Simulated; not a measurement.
## HfO2 (P2_1/c): the host for defect calculations

Aim: the runs on the perfect crystal HfO2 (P2_1/c) that a defect calculation needs first.

Method: plane-wave PAW DFT, r2SCAN; relaxation of the host's cell and atoms; PAW set soft_1, in the first sound run; inputs show where later runs differ.

**1. The structure**

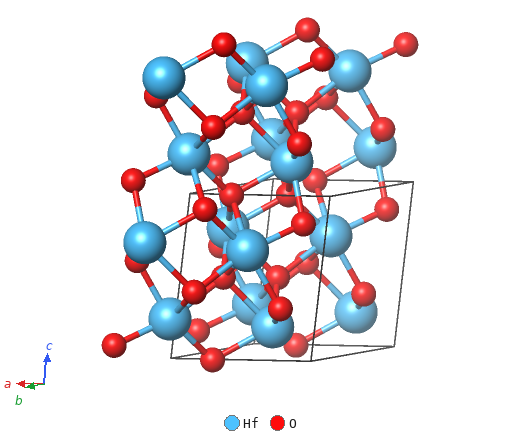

The starting structure, seen from a free direction (hafnium blue, oxygen red). 1×2×2 cells are drawn.

**2. Host cell relaxation**

Cell and atoms are relaxed together, until forces and stress fall under their thresholds.

cell/input.yaml

```yaml
crystal:
  lattice:
    - [5.094175, 0.0, 0.0]
    - [0.0, 5.1506447, 0.0]
    - [-0.876169, 0.0, 5.2029535]
  atoms:
    - { symbol: Hf, position: [0.27613578, 0.45806468, 0.70790733] }
    - { symbol: Hf, position: [0.72386422, 0.95806468, 0.79209267] }
    - { symbol: Hf, position: [0.72386422, 0.54193532, 0.29209267] }
    - { symbol: Hf, position: [0.27613578, 0.04193532, 0.20790733] }
    - { symbol: O, position: [0.44799782, 0.74252595, 0.97857799] }
    - { symbol: O, position: [0.55200218, 0.24252595, 0.52142201] }
    - { symbol: O, position: [0.55200218, 0.25747405, 0.02142201] }
    - { symbol: O, position: [0.44799782, 0.75747405, 0.47857799] }
    - { symbol: O, position: [0.06836078, 0.33075888, 0.34625278] }
    - { symbol: O, position: [0.93163922, 0.83075888, 0.15374722] }
    - { symbol: O, position: [0.93163922, 0.66924112, 0.65374722] }
    - { symbol: O, position: [0.06836078, 0.16924112, 0.84625278] }
basis:
  ecutwfc: 500
  xc_grid: 2
hamiltonian:
  xc: r2scan
  pseudopotentials: { kind: paw, paw: { folder: soft_1 } }
kpoints:
  mp_grid: { grid: [6, 6, 6] }
scf:
  occupations: { method: fixed }
  max_iter: 100
relax:
  f_tol: 0.005
  max_steps: 60
  cell: {}
output:
  forces: true
  stress: true
checkpoint:
  write: "../cell.run"
  compress: false
  write_wavefunctions: false
  write_every: 100000
```

Launch:

```sh
> dft run input.yaml --threads 32 --pin off --max-ram 56524MiB --backend cuda --events-out ev --progress --plain --runs-dir out --max-vram 78GiB
```

Numbers of over 12 decimals in the logs are rounded to 6 here.

The log of the run:

```text
[... repeated set-up lines and file paths are left out, and long positions are rounded to six places ...]
Engine: dft, aarch64-unknown-linux-gnu
Pseudopotentials: kind: paw
Pseudopotential: Hf, paw, valence charge 26, recommended cutoff 500 eV (meta_gga), soft_1/Hf.paw
Pseudopotential: O, paw, valence charge 6, recommended cutoff 500 eV (meta_gga), soft_1/O.paw
Functional definition: r2SCAN
  parameter k0 = 0.174
  parameter k1 = 0.065
  parameter a1 = 4.9479
  exchange = r2scan_x(k0 = k0, k1 = k1, a1 = a1)
  correlation = r2scan_c
[...]
Crystal: 12 atoms, lattice volume = 136.517 Å³
Basis set: ecut = 500 eV, 3489 PW (Γ), exchange–correlation on 80×80×80 points (8 copies of the dense FFT grid, shifted against one another)
Bands: 92, of which v1, the nominal top of the filled ones, is band 76 counted from 1 (75 counted from 0)
Symmetry: 4 space group operations
Space group: P21/c (ITA 14), of the structure as read, at distance tolerance 5.1e-5 Å
k-points: 80 of 216
Non-local potential: Hf, projectors of the file, l = 0: 3, l = 1: 2, l = 2: 2, l = 3: 3
Non-local potential: O, projectors of the file, l = 0: 2, l = 1: 2, l = 2: 1
PAW form: soft (Blöchl's): semilocal exchange-correlation on the pseudo side does not see the compensation charge
PAW frozen core: Hf, regenerated for the run's functional (the file was generated under x = pbe(κ = 0.804, μ = 0.219515), c = pbe(β = 0.066725))
PAW frozen core: O, regenerated for the run's functional (the file was generated under x = pbe(κ = 0.804, μ = 0.219515), c = pbe(β = 0.066725))
PAW one-centre angular grid: Hf, 974 points (default); XC on 224 Gauss nodes
PAW one-centre angular grid: O, 302 points (default); XC on 160 Gauss nodes
Initial density: superposition of atomic densities (chi_scale 0.1, normalization cell, long waves kept (reshape's long-wave potential 0.02 eV rms))
Initial wavefunctions: pseudopotential atomic-orbital guess
[...]
Functional: x = r2scan, c = r2scan; τ floored in thin density (d = 2e-4 eV/Å³)
SCF iter   1: F=—  HF=-67509.811983 eV  |F-HF|=—  |Δ(HF+E_count)|=         —  Δρ=8.95e-2  dr2=8.56e0  dr2_τ=6.82e-1  ethr=3.10e-3  ⟨swp⟩=4.6  Hψ=20890  notcnv=0  defer=1068
preconditioner: auto → Resta (q_TF=auto, 2.778 Å⁻¹)  ε∞=4.5  [insulator: Δε(μ)=3.808 eV  Ē_g=20.262 eV  n_scr=48 (ndim 8)  ℏωp=38.1 eV  f_vac=0.007  ε∞_Penn≈4.5]
SCF iter   2: F=—  HF=-67508.844637 eV  |F-HF|=—  |Δ(HF+E_count)|=   9.67e-1  Δρ=4.52e-2  dr2=2.42e0  dr2_τ=1.63e-1  ethr=3.10e-3  ⟨swp⟩=2.1  Hψ=14689  notcnv=0  defer=858
[...]
SCF iter  11: F=-67508.610041 eV  HF=-67508.610041 eV  |F-HF|=3.93e-10  |Δ(HF+E_count)|=   6.67e-8  Δρ=3.16e-6  dr2=9.65e-9  dr2_τ=1.59e-9  ethr=6.58e-11  ⟨swp⟩=4.0  Hψ=25924  notcnv=0
SCF 1 converged in 11 iterations: F = -67508.610041 eV  dr2 = 9.65e-9
  greatest PAW one-centre occupation: 0.999 electrons in one spin orbital (limit 2), on the Hf atom at site 1 (counted from 0), in its partial waves of l = 3
relax step   1: F+E_penalty+E_count = -67508.61004110 eV  Δ(F+E_penalty+E_count) = +0.000e0 eV  max|allowed force component| = 8.328e-2 eV/Å  Δτ_max = 0.0000 Å  P = +3.856 GPa  Ω = 136.517 Å³  (11 SCF iters, dr2 threshold 1.00e-7 eV, accepted)
[... the SCF cycles and remarks between the steps are left out from here to the last step ...]
relax step   2: F+E_penalty+E_count = -67508.63164200 eV  Δ(F+E_penalty+E_count) = -2.160e-2 eV  max|allowed force component| = 2.830e-2 eV/Å  Δτ_max = 0.0036 Å  P = -0.763 GPa  Ω = 138.987 Å³  energy of the carried Pulay correction = -1.564e-3 eV  (7 SCF iters, dr2 threshold 1.20e-6 eV, accepted)
relax step   3: F+E_penalty+E_count = -67508.63301022 eV  Δ(F+E_penalty+E_count) = -1.368e-3 eV  max|allowed force component| = 2.207e-2 eV/Å  Δτ_max = 0.0031 Å  P = -0.063 GPa  Ω = 138.565 Å³  energy of the carried Pulay correction = -1.299e-3 eV  (5 SCF iters, dr2 threshold 1.20e-6 eV, accepted)
relax step   4: F+E_penalty+E_count = -67508.63325558 eV  Δ(F+E_penalty+E_count) = -2.454e-4 eV  max|allowed force component| = 7.352e-3 eV/Å  Δτ_max = 0.0014 Å  P = +0.052 GPa  Ω = 138.513 Å³  energy of the carried Pulay correction = -1.267e-3 eV  (5 SCF iters, dr2 threshold 1.24e-7 eV, accepted)
relax step   5: F+E_penalty+E_count = -67508.63340378 eV  Δ(F+E_penalty+E_count) = -1.482e-4 eV  max|allowed force component| = 6.172e-3 eV/Å  Δτ_max = 0.0054 Å  P = +0.030 GPa  Ω = 138.496 Å³  energy of the carried Pulay correction = -1.256e-3 eV  (6 SCF iters, dr2 threshold 2.52e-8 eV, accepted)
relax step   6: F+E_penalty+E_count = -67508.63358462 eV  Δ(F+E_penalty+E_count) = -1.808e-4 eV  max|allowed force component| = 1.846e-3 eV/Å  Δτ_max = 0.0097 Å  P = -0.003 GPa  Ω = 138.457 Å³  energy of the carried Pulay correction = -1.231e-3 eV  (7 SCF iters, dr2 threshold 8.54e-9 eV, accepted)
[...]
relax step   7: F+E_penalty+E_count = -67508.63475212 eV  Δ(F+E_penalty+E_count) = -1.167e-3 eV  max|allowed force component| = 1.858e-3 eV/Å  Δτ_max = 0.0000 Å  P = -0.010 GPa  Ω = 138.457 Å³  stress off target by 2.40e-2 GPa  SCF on the basis re-selected at this cell (its energy is not comparable with the rows above)  (6 SCF iters)
[...]
k-point 1: bands = ["-49.3737", "-49.3555", "-49.3513", "-49.3509", [... 56 left out ...] "9.4425", "9.6534", "9.9232", "10.0522"]
  k-point 2: bands = ["-49.3697", "-49.3590", "-49.3514", "-49.3513", [... 56 left out ...] "9.1158", "9.7208", "9.9232", "10.0159"]
  [... further k-points left out ...]
--- Relaxed structure (6 steps of the walk, 6 accepted, 1 SCFs on fresh bases) ---
  F+E_penalty+E_count = -67508.63475212 eV   max|allowed force component| = 1.858e-3 eV/Å   (the final SCF, on the basis selected at the relaxed cell)
  cell:  # Å, volume = 138.4568 Å³
    - [5.114725, 0.0, 0.00439096]
    - [0.0, 5.181314, 0.0]
    - [-0.875219, 0.0, 5.223838]
  atoms:
    - { symbol: Hf, position: [0.276177, 0.458173, 0.708261] }
    - { symbol: Hf, position: [0.723823, 0.958173, 0.791739] }
    - { symbol: Hf, position: [0.723823, 0.541827, 0.291739] }
    - { symbol: Hf, position: [0.276177, 0.041827, 0.208261] }
    - { symbol: O, position: [0.447997, 0.742372, 0.978422] }
    - { symbol: O, position: [0.552003, 0.242372, 0.521578] }
    - { symbol: O, position: [0.552003, 0.257628, 0.021578] }
    - { symbol: O, position: [0.447997, 0.757628, 0.478422] }
    - { symbol: O, position: [0.069943, 0.333475, 0.344263] }
    - { symbol: O, position: [0.930057, 0.833475, 0.155737] }
    - { symbol: O, position: [0.930057, 0.666525, 0.655737] }
    - { symbol: O, position: [0.069943, 0.166525, 0.844263] }
```

Elapsed: 6.7 s, on 1 × NVIDIA GB200 with 32 threads of Arm Neoverse V2, shared host; peak memory 1.1 GiB.

Relaxation path:

```tsv
step	energy less that of the first step (eV)	largest force component (eV/Å)	pressure (GPa)	volume (Å³)
1	0.0000	0.0833	3.86	136.52
2	-0.0216	0.0283	-0.76	138.99
3	-0.0230	0.0221	-0.06	138.56
4	-0.0232	0.0074	0.05	138.51
5	-0.0234	0.0062	0.03	138.50
6	-0.0235	0.0018	0.00	138.46
7	-0.0247	0.0019	-0.01	138.46
```

The log counts 1 steps on a newly chosen plane-wave basis, not all of them marked here; energy and pressure can jump at such steps.

The run keeps the 4 symmetry operations that it works with, so distortions that break them were not tested.

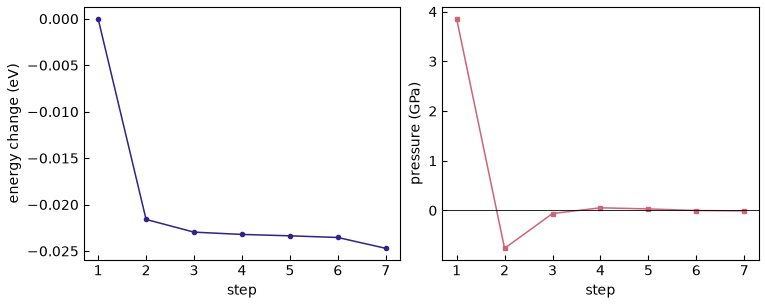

Energy and pressure along the relaxation.

```tsv
cell as run	before	after	change
a (Å)	5.094	5.115	+0.4 %
b (Å)	5.151	5.181	+0.6 %
c (Å)	5.276	5.297	+0.4 %
β (°)	99.56	99.46	-0.1 %
volume (Å³/atom)	11.38	11.54	+1.4 %
```

The atoms that moved most (Å, as changes of fractional coordinates times the final cell):

```tsv
atom	dx	dy	dz	length
O11	-0.010	-0.014	0.010	0.020
O9	0.010	0.014	-0.010	0.020
O12	0.010	-0.014	-0.010	0.020
O10	-0.010	0.014	0.010	0.020
```

This step gave:

| Quantity | Value |
| --- | --- |
| pressure | -0.01023 GPa |

The relaxation ends with a largest force component of 0.0019 eV/Å and a pressure of -0.01 GPa.

**3. Dielectric tensors of the host**

The response to a uniform electric field gives the electronic dielectric tensor.

This step: plane-wave PAW DFPT, PBEsol; dielectric tensors, Born charges and zone-centre modes of the host; PAW set soft_1.

eps/input.yaml

```yaml
crystal:
  lattice:
    - [5.1147252449, 0.0, 0.0043909604]
    - [0.0, 5.1813143374, 0.0]
    - [-0.8752188019, 0.0, 5.2238375711]
  atoms:
    - { symbol: Hf, position: [0.2761773384, 0.4581728403, 0.7082614185] }
    - { symbol: Hf, position: [0.7238226616, 0.9581728403, 0.7917385815] }
    - { symbol: Hf, position: [0.7238226616, 0.5418271597, 0.2917385815] }
    - { symbol: Hf, position: [0.2761773384, 0.0418271597, 0.2082614185] }
    - { symbol: O, position: [0.4479969725, 0.7423715742, 0.9784219222] }
    - { symbol: O, position: [0.5520030275, 0.2423715742, 0.5215780778] }
    - { symbol: O, position: [0.5520030275, 0.2576284258, 0.0215780778] }
    - { symbol: O, position: [0.4479969725, 0.7576284258, 0.4784219222] }
    - { symbol: O, position: [0.0699426689, 0.3334753591, 0.3442632163] }
    - { symbol: O, position: [0.9300573311, 0.8334753591, 0.1557367837] }
    - { symbol: O, position: [0.9300573311, 0.6665246409, 0.6557367837] }
    - { symbol: O, position: [0.0699426689, 0.1665246409, 0.8442632163] }
basis:
  ecutwfc: 420
hamiltonian:
  xc: pbesol
  pseudopotentials: { kind: paw, paw: { folder: soft_1 }, xc_functional: pbe }
kpoints:
  mp_grid: { grid: [5, 5, 5] }
scf:
  occupations: { method: fixed }
  max_iter: 100
phonons:
  method: dfpt
  dielectric: true
  rigid_motions: translations
```

The log of the run:

```text
[...]
Crystal: 12 atoms, lattice volume = 138.457 Å³
Basis set: ecut = 420 eV, 2703 PW (Γ), exchange–correlation on 72×72×72 points (8 copies of the dense FFT grid, shifted against one another)
Bands: 92, of which v1, the nominal top of the filled ones, is band 76 counted from 1 (75 counted from 0)
Symmetry: 4 space group operations
k-points: 63 of 125 (irreducible under 1 space group operation, time reversal used)
[...]
SCF iter   1: F=—  HF=-66907.247310 eV  |F-HF|=—  |Δ(HF+E_count)|=         —  Δρ=9.31e-2  dr2=9.73e0  ethr=3.10e-3  ⟨swp⟩=4.0  Hψ=16602  notcnv=0  defer=739
[...]
SCF iter   2: F=—  HF=-66905.007605 eV  |F-HF|=—  |Δ(HF+E_count)|=    2.24e0  Δρ=4.13e-2  dr2=2.20e0  ethr=3.10e-3  ⟨swp⟩=2.0  Hψ=11534  notcnv=0  defer=739
[...]
SCF iter  14: F=-66904.251193 eV  HF=-66904.251193 eV  |F-HF|=1.46e-11  |Δ(HF+E_count)|=  2.91e-11  Δρ=1.45e-7  dr2=2.06e-11  ethr=1.00e-12  ⟨swp⟩=14.7  Hψ=42076  notcnv=0
SCF 1 converged in 14 iterations: F = -66904.251193 eV  dr2 = 2.06e-11
[...]
the response reads at least the filled bands of the reference SCF and the lowest empty band at each k-point, and that SCF's band table does not vouch for those bands. The notice of the band table in this run's record says why
[...]
NSCF: frozen V_eff on 1 k-points
[...]
concurrent solve slots: 20 of 32 are kept, ahead of what memory takes: no pass of the eigensolver takes more rounds on 20
[...]
DFPT response loops at q = (0, 0, 0) (fractional): preconditioner auto → Resta (q_TF=auto, 2.771 Å⁻¹)  ε∞=3.9 (no band partly filled); β = 1.00, the filter's whole step (`scf.mixing.beta` (0.50) is not read by the response loops at its default; [...]
[...]
SCF 1 converged in 5 iterations: F = -66903.964366 eV  dr2 = 8.75e-8
[...]
SCF converged after 14 iterations
[...]
241.54      1             0.7977
        247.25      1             0.0000
        247.29      1            18.1994
        303.83      1            65.5842
        313.95      1             0.0000
        321.50      1            26.9193
        322.73      1             0.0000
        331.45      1            32.6768
        367.87      1             0.0000
        377.18      1            40.1051
        381.26      1             0.0000
        395.31      1            31.4854
        476.12      1             0.0000
        485.94      1            13.4648
        494.03      1            20.3908
        496.58      1             0.0000
        529.34      1             0.0000
        551.73      1             0.0000
        584.09      1            13.1376
        610.53      1             0.0000
        633.71      1             0.0428
        645.60      1             0.0000
        711.45      1            15.2501
        750.17      1             0.0000
  optical modes at Γ + LO–TO along q̂ = [1.0000, 0.0000, 0.0000]:
      ω (cm⁻¹)  modes    IR ((D/Å)²/amu)
        113.00      1             0.0000
        124.94      1             0.0000
        126.26      1             0.0725
        126.81      1             0.0000
        142.63      1             0.0000
        160.35      1             0.0000
        176.68      1             1.1864
        235.06      1             0.0000
        238.35      1             2.8120
        242.34      1             3.0668
        247.25      1             0.0000
        247.29      1            18.1994
        313.95      1             0.0000
        321.49      1            26.2678
        322.73      1             0.0000
        331.45      1            32.6768
[...]
optical modes at Γ + LO–TO along q̂ = [0.0000, 1.0000, 0.0000]:
      ω (cm⁻¹)  modes    IR ((D/Å)²/amu)
[...]
optical modes at Γ + LO–TO along q̂ = [0.0000, 0.0000, 1.0000]:
      ω (cm⁻¹)  modes    IR ((D/Å)²/amu)
[...]
485.94      1            13.4648
        487.28      1            19.8982
        496.58      1             0.0000
        529.34      1             0.0000
        551.73      1             0.0000
        584.09      1            13.1376
        610.53      1             0.0000
        626.61      1            77.2964
        633.71      1             0.0428
        645.60      1             0.0000
        713.69      1            17.6748
        750.17      1             0.0000
```

Elapsed: 20 s, on 1 × NVIDIA GB200 with 32 threads; peak memory 4.3 GiB; 3.8 min of CPU time.

The column dr2 measures how far the density is from self-consistency, as an energy; F and HF (Harris–Foulkes) agree once it is small.

Electronic dielectric tensor:

```
5.04 0.00 0.14
0.00 5.06 0.00
0.14 0.00 4.74
```

Static dielectric tensor:

```
21.35  0.00  1.58
 0.00 19.46  0.00
 1.58  0.00 15.71
```

The principal values of the electronic dielectric tensor are 4.68, 5.06 and 5.09. The principal values of the static dielectric tensor are 15.30, 19.46 and 21.76.

**4. Primitive cell on a dense mesh**

A dense mesh gives the host's converged energy, against which the supercell's sampling is tested.

This step: plane-wave PAW DFT, r2SCAN; single point of the host's primitive cell on a dense mesh; PAW set soft_1.

dense/input.yaml, as its differences from eps/input.yaml of step 3:

```diff
@@ -19,14 +19,11 @@
 basis:
-  ecutwfc: 420
+  ecutwfc: 500
+  xc_grid: 2
 hamiltonian:
-  xc: pbesol
-  pseudopotentials: { kind: paw, paw: { folder: soft_1 }, xc_functional: pbe }
+  xc: r2scan
+  pseudopotentials: { kind: paw, paw: { folder: soft_1 } }
 kpoints:
-  mp_grid: { grid: [5, 5, 5] }
+  mp_grid: { grid: [6, 6, 6] }
 scf:
-  occupations: { method: fixed }
-  max_iter: 100
-phonons:
-  method: dfpt
-  dielectric: true
-  rigid_motions: translations
+  occupations: { method: fermi_dirac, width: 0.01 }
+  max_iter: 80
```

The log of the run:

```text
[...]
device memory: the entry about to start is reckoned to put 13.0 GiB on a device that reports 173.8 GiB free (of which the cap on the GPU budget leaves the run 78.0 GiB)
GPU FFT provider: cuFFT
GPU libraries: cuBLAS 13.8.1, cuFFT 12.4.0, cuSOLVER 12.3.2
GPU matrix products: emulated (plane waves: as basis.precision tells), large ones in fixed point in workspaces of 1.00 GiB
Crystal: 12 atoms, lattice volume = 138.457 Å³
Basis set: ecut = 500 eV, 3535 PW (Γ), exchange–correlation on 80×80×80 points (8 copies of the dense FFT grid, shifted against one another)
Bands: 88, of which v1, the nominal top of the filled ones, is band 76 counted from 1 (75 counted from 0)
Symmetry: 4 space group operations
[...]
k-points: 80 of 216
[...]
GPU buffer pool allocated for 64000 grid points (all kernels)
GPU transforms: local potential and band sums: pruned to the plane-wave sphere, on 40×40×40
[...]
SCF iter   1: F=—  HF=-67509.801358 eV  |F-HF|=—  |Δ(HF+E_count)|=         —  Δρ=8.88e-2  dr2=8.44e0  dr2_τ=6.45e-1  ethr=3.10e-3  ⟨swp⟩=5.7  Hψ=21906  notcnv=0
[...]
SCF iter  11: F=-67508.634752 eV  HF=-67508.634752 eV  |F-HF|=1.09e-9  |Δ(HF+E_count)|=   7.72e-8  Δρ=2.44e-6  dr2=7.72e-9  dr2_τ=2.63e-10  ethr=9.11e-11  ⟨swp⟩=3.0  Hψ=14066  notcnv=0
SCF 1 converged in 11 iterations: F = -67508.634752 eV  dr2 = 7.72e-9
[...]
SCF converged after 11 iterations
Free energy (F): -67508.634752 eV
[...]
Internal energy: -67508.634752 eV  (E = F + TS)
E sigma→0 (E₀):  -67508.634752 eV
Fermi energy:    14.892710 eV
[...]
```

Elapsed: 1.8 s, on 1 × NVIDIA GB200 with 32 threads; peak memory 1.1 GiB.

(Part 1 of 2 ends here.)

[Logs are printed without paths, hosts, clocks, repeated set-up lines and the standing remarks that a program may print on its own settings, such as how far it seeks lower states.]

[Hosts, paths, dates, database ids (printed as entryN), source tags and the programs' standing remarks are cut or masked in the printed files.]

[Runs of the host that timed out are not shown.]

[For some hosts the program warned that the k-mesh of the response run may be too coarse for force constants and the static dielectric constant; such warnings are not always shown.]
